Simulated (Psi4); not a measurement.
**CuF (SMILES [F][Cu]) at HF/def2-TZVPP**

Aim: the vertical ionisation energy of CuF at HF/def2-TZVPP, from 2 runs. 

The results are computed with Psi4 1.11.

1 further run of the same task is left out (set aside as unsound or not needed).

**The experiment to reproduce.**

NIST CCCBDB quotes, for the gas: dipole moment 5.77 D.

The results are compared with them further down.

**1. Starting point**

CuF: 2 atoms, total charge 0, spin state singlet. SMILES: `[F][Cu]`. Geometry: relaxed at PBE0-D4/def2-TZVP.

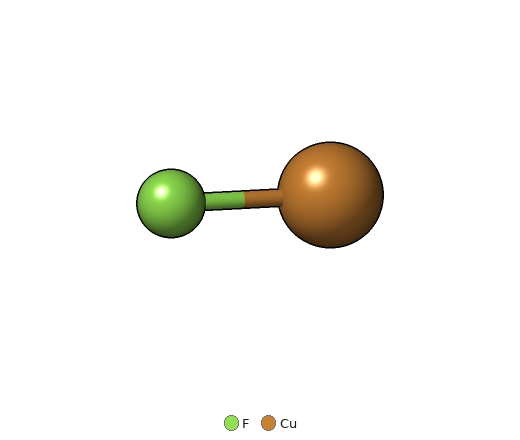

The structure, seen from a chosen angle (fluorine green, copper orange).

**2. Energy and gradient at HF/def2-TZVPP**

The input, calc.dat:

```
memory 1600 MB

molecule {
  F
  Cu 1 R2

  R2 = 1.764692
  symmetry c1
  no_reorient
  no_com
}

set globals {
  reference     rhf
  puream        true
  e_convergence 1e-09
  d_convergence 1e-08
  scf_type      pk
}

e_tot, wfn = gradient('hf/def2-TZVPP', return_wfn=True)
oeprop(wfn, 'MULLIKEN_CHARGES', 'MAYER_INDICES', 'DIPOLE')
print_variables()
```

The run is started by

```
$ psi4 -n 1 calc.dat calc.out
```

calc.out (excerpt; [...] marks lines left out):

```text
[...]
  Running in c1 symmetry.
[...]
  Nuclear repulsion =   78.265925150037503
[...]
  Multiplicity = 1
[...]
  Nalpha       = 19
  Nbeta        = 19
[...]
    Number of basis functions: 95
[...]
   @RHF iter   1: -1736.25892835342052   -1.63552e+00   3.90222e-02 ADIIS/DIIS
[...]
   @RHF iter  14: -1738.41757022056754   -1.50067e-11   7.15142e-09 DIIS
[...]
    Orbital Energies [Eh]
    ---------------------
    Doubly Occupied:
       1A   -328.824270     2A    -40.851270     3A    -35.651916
       4A    -35.651916     5A    -35.647669     6A    -26.129371
       7A     -5.044807     8A     -3.359433     9A     -3.358277
      10A     -3.358277    11A     -1.395731    12A     -0.569277
      13A     -0.552137    14A     -0.552137    15A     -0.524800
      16A     -0.524800    17A     -0.463372    18A     -0.463372
      19A     -0.437830
[...]
  @RHF Final Energy: -1738.41757022056754
   => Energetics <=
    Nuclear Repulsion Energy =             78.2659251500375035
    One-Electron Energy =               -2586.6456699387199478
    Two-Electron Energy =                 769.9621745681148468
    Total Energy =                      -1738.4175702205675407
[...]
  -Total Gradient:
     Atom            X                  Y                   Z
    ------   -----------------  -----------------  -----------------
       1       -0.000000000001    -0.000000000000     0.021994290937
       2        0.000000000001     0.000000000000    -0.021994290925
[...]
 Multipole Moments:
 ------------------------------------------------------------------------------------
     Multipole            Electronic (a.u.)      Nuclear  (a.u.)        Total (a.u.)
 ------------------------------------------------------------------------------------
 L = 1.  Multiply by 2.5417464519 to convert [e a0] to [Debye]
 Dipole X            :         -0.0000000            0.0000000           -0.0000000
 Dipole Y            :         -0.0000000            0.0000000           -0.0000000
 Dipole Z            :          3.1355480           -0.6273556            2.5081924
 Magnitude           :                                                    2.5081924
[...]
  Mulliken Charges: (a.u.)
   Center  Symbol    Alpha    Beta     Spin     Total
       1     F     4.85922  4.85922  0.00000 -0.71844
       2    CU    14.14078 14.14078  0.00000  0.71844
   Total alpha = 19.00000, Total beta = 19.00000, Total charge =  0.00000
  Mayer Bond Indices:
[...]
```

Run time: 8.7 s. Hardware: 1 thread of Intel Xeon Platinum 8375C at 2.90GHz (Ice Lake), shared host; peak memory 0.39 GiB.

**3. The doublet cation: the energy at UHF/def2-TZVPP**

The input, cuf.inp:

```
memory 1.6 GB

molecule {
  1 2
  F      0.751010    -0.268940     0.377080
  Cu    -0.751010     0.268940    -0.377080
  units angstrom
  symmetry c1
  no_reorient
  no_com
}

set {
  basis def2-TZVPP
  reference uhf
  puream true
  e_convergence 1e-09
  d_convergence 1e-08
  scf_type pk
  maxiter 100
}

e, wfn = energy("scf", return_wfn=True)
oeprop(wfn, "DIPOLE", "QUADRUPOLE", "MAYER_INDICES")
```

The run is started by

```
$ psi4 -i cuf.inp -o cuf.out -n 1
```

cuf.out (excerpt; [...] marks lines left out):

```text
[...]
  Running in c1 symmetry.
[...]
  Nuclear repulsion =   78.265944935116735
[...]
  Multiplicity = 2
[...]
  Nalpha       = 19
  Nbeta        = 18
[...]
    Number of basis functions: 95
[...]
   @UHF iter   1: -1735.81806687378662   -1.19465e+00   3.94476e-02 DIIS/ADIIS
[...]
   @UHF iter  18: -1738.07697322360877   -1.04592e-11   7.67736e-09 DIIS
[...]
   @S^2 Observed:                7.568866673E-01
[...]
    Orbital Energies [Eh]
    ---------------------
    Alpha Occupied:
       1A   -329.107311     2A    -41.132424     3A    -35.934660
       4A    -35.931490     5A    -35.930802     6A    -26.708164
       7A     -5.330266     8A     -3.651046     9A     -3.647203
      10A     -3.641488    11A     -1.982116    12A     -1.147178
      13A     -1.068292    14A     -1.038508    15A     -0.812595
      16A     -0.809784    17A     -0.809724    18A     -0.804315
      19A     -0.781587
    Alpha Virtual:
      20A     -0.202975    21A     -0.073356    22A     -0.069049
      23A     -0.027084    24A      0.027967    25A      0.059028
[...]
  @UHF Final Energy: -1738.07697322360877
   => Energetics <=
    Nuclear Repulsion Energy =             78.2659449351167353
    One-Electron Energy =               -2573.7280355318102920
    Two-Electron Energy =                 757.3851173730848814
    Total Energy =                      -1738.0769732236085474
  UHF NO Occupations:
  HONO-2 :   17  A 1.9986533
  HONO-1 :   18  A 1.9986519
[...]
 Multipole Moments:
 ------------------------------------------------------------------------------------
     Multipole            Electronic (a.u.)      Nuclear  (a.u.)        Total (a.u.)
 ------------------------------------------------------------------------------------
 L = 1.  Multiply by 2.5417464519 to convert [e a0] to [Debye]
 Dipole X            :         27.1290666          -28.3840643           -1.2549977
 Dipole Y            :         -9.7150386           10.1644589            0.4494202
 Dipole Z            :         13.6214277          -14.2515585           -0.6301308
 Magnitude           :                                                    1.4744703
 L = 2.  Multiply by 1.3450342976 to convert [e a0^2] to [Debye ang]
 Quadrupole XX       :        -83.8667725           76.5372354           -7.3295372
 Quadrupole XY       :         26.4076680          -27.4083222           -1.0006542
[...]
```

Wall time 4.2 s (1 thread of Intel Xeon Platinum 8375C at 2.90GHz (Ice Lake), shared host); peak memory 0.39 GiB.

**4. Results**

At HF/def2-TZVPP:

| quantity | value |
| --- | --- |
| singlet CuF: total energy | -1738.41757 Eh |
| singlet CuF: dipole moment | 6.38 D |
| singlet CuF: HOMO energy | -11.91 eV |
| singlet CuF: LUMO energy | -0.05 eV |
| singlet CuF: HOMO–LUMO gap | 11.87 eV |
| singlet CuF: largest force on an atom | 1.131 eV/Å |
| doublet cation: total energy | -1738.07697 Eh |
| doublet cation: HOMO energy (highest over α and β) | -21.02 eV |
| doublet cation: LUMO energy (lowest over α and β) | -6.70 eV |
| doublet cation: ⟨S²⟩ | 0.757 |
| vertical ionisation energy (to the doublet cation) | 9.268 eV |

**Reading.** The vertical ionisation energy comes to 9.27 eV (894 kJ/mol). The largest force (singlet CuF) is 1.13 eV/Å: the shape isn't a stationary point for this species at this level. −ε(HOMO) before ionisation, 11.91 eV, is 2.65 eV above this ionisation energy. At HF/def2-TZVPP: The measured dipole moment is 5.77 D (NIST CCCBDB); the computed value is 0.61 D (10 %) too high.
